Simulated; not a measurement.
# ScCuO2: from the listed structure to its properties

The task, for ScCuO2: relax cell and atoms and see whether it has a gap, which orbitals make up the states near it and how charge is shared.

Program: an electronic-structure code. Level of theory: DFT r2SCAN, scalar-relativistic, plane waves, PAW. These are calculated values, not measurements.

## Step 1: The system as given

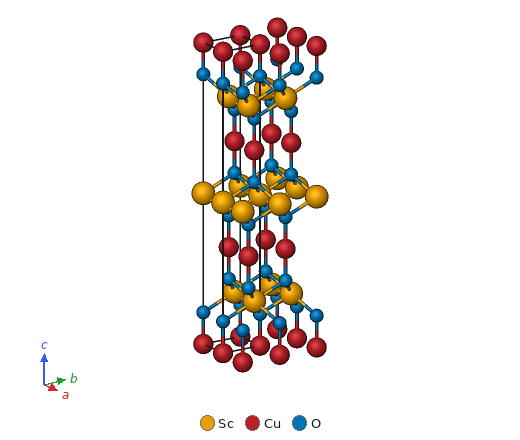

The starting structure, seen slightly off an axis (scandium amber, copper red, oxygen blue). 2×2×1 cells are drawn. Atoms on the faces are drawn again on the opposite ones. The cell drawn here is the conventional one.

Coordinates:

```
Sc Cu O
1.0
     1.60775    0.92823    5.69633
    -1.60775    0.92823    5.69633
     0.00000   -1.85647    5.69633
Sc Cu O
1 1 2
Direct
  0.50000 0.50000 0.50000
  0.00000 0.00000 0.00000
  0.10520 0.10520 0.10520
  0.89480 0.89480 0.89480
```

Source of the structure: the Crystallography Open Database.

## Step 2: Probe: one point at the start

File input.yaml:

```yaml
crystal:
  lattice:
    - [1.6077489855, 0.9282343096, 5.69633]
    - [-1.6077489855, 0.9282343096, 5.69633]
    - [0.0, -1.8564686191, 5.69633]
  atoms:
    - { symbol: Sc, position: [0.5, 0.5, 0.5] }
    - { symbol: Cu, position: [0.0, 0.0, 0.0], spin: 1.0 }
    - { symbol: O, position: [0.1052, 0.1052, 0.1052] }
    - { symbol: O, position: [0.8948, 0.8948, 0.8948] }
basis:
  ecutwfc: 500
kpoints:
  mp_grid: { grid: [6, 6, 6] }
hamiltonian:
  xc: r2scan
scf:
  occupations: { method: gaussian, width: 0.1 }
  lower_state_search: "off"
output:
  forces: true
  stress: true
  eigenvalues: true
  populations: true
magnetization:
  spin_polarized: true
```

On the command line:

```bash
dft run input.yaml --threads 1 --pin off --max-ram 2560MiB --backend cpu --events-out ev --progress --plain --runs-dir out
```

The log of the run (excerpt; [...] marks lines left out):

```text
Warning: RAYON_NUM_THREADS=1 ignored (pool sized by the plan → 1); use --threads N
[...]
Pseudopotentials: kind: paw
Pseudopotential: Sc, paw, valence charge 11, recommended cutoff 500 eV (meta_gga), Sc.paw
Pseudopotential: Cu, paw, valence charge 19, recommended cutoff 500 eV (meta_gga), Cu.paw
Pseudopotential: O, paw, valence charge 6, recommended cutoff 500 eV (meta_gga), O.paw
Functional definition: r2SCAN
[...]
Crystal: 4 atoms, lattice volume = 51.006 Å³
Basis set: ecut = 500 eV, 1275 PW (Γ), FFT grids on a1−a3, a2−a3, a3, exchange–correlation on 96×96×180 points (64 copies of the dense FFT grid, shifted against one another)
Bands: 26, of which v1, the nominal top of the filled ones, is band 21 counted from 1 (20 counted from 0)
Symmetry: 12 space group operations
Space group: R-3m (ITA 166), of the structure as read, at distance tolerance 3.7e-5 Å
[...]
WARN: the starting moments were not kept: the SCF closed with an absolute magnetisation of 7.2e-6 μB, where they sum to 1 μB in size (1 site). That is at most 0.1 of that sum. Measured as dr2_m measures the in/out step, that magnetisation stands 1.5e-11 eV from none, at or under the [...]
Free energy (F): -9914.156122 eV
[...]
E sigma→0 (E₀):  -9914.156122 eV
Fermi energy:    10.629444 eV
[...]
--- Forces (eV/Å), atoms counted from 1 ---
  atom   1  Sc     0.00000000    -0.00000000    -0.00000000
  atom   2  Cu     0.00000000     0.00000000     0.00000000
  atom   3  O      0.00000000     0.00000000     0.83426396
  atom   4  O      0.00000000    -0.00000000    -0.83426396
[...]
--- Stress (GPa, compression-positive) ---
       -1.673662       0.000000       0.000000
        0.000000      -1.673662       0.000000
        0.000000       0.000000       1.208336
  P = ⅓ Tr σ = -0.7130 GPa (-7.130 kbar)
--- Band table (eV; the first three rows and the last of 64) ---
[... band rows left out ...]
[...]
--- Löwdin populations: 4 sites ---
  site symbol       q [e]    m [muB]
     0     Sc      9.7832    -0.0000
     1     Cu     18.3804    -0.0000
     2      O      6.8485     0.0000
     3      O      6.8485     0.0000
  spilling = 0.003322 (of n_electrons = 42.000000)
```

It took 19 s on 1 thread of Intel Xeon Platinum 8488C (Sapphire Rapids), shared host; peak memory 0.57 GiB.

Per atom:

```
atom  Löwdin electrons
 Sc1              9.78
 Cu2             18.38
  O3              6.85
  O4              6.85
```

From the probe: pressure -0.7 GPa, largest force 0.83 eV/Å, gap on this mesh 2.33 eV. With stress or forces this large, a rough relaxation on a coarse mesh goes ahead of the careful one.

(Part 1 of 4 ends here.)
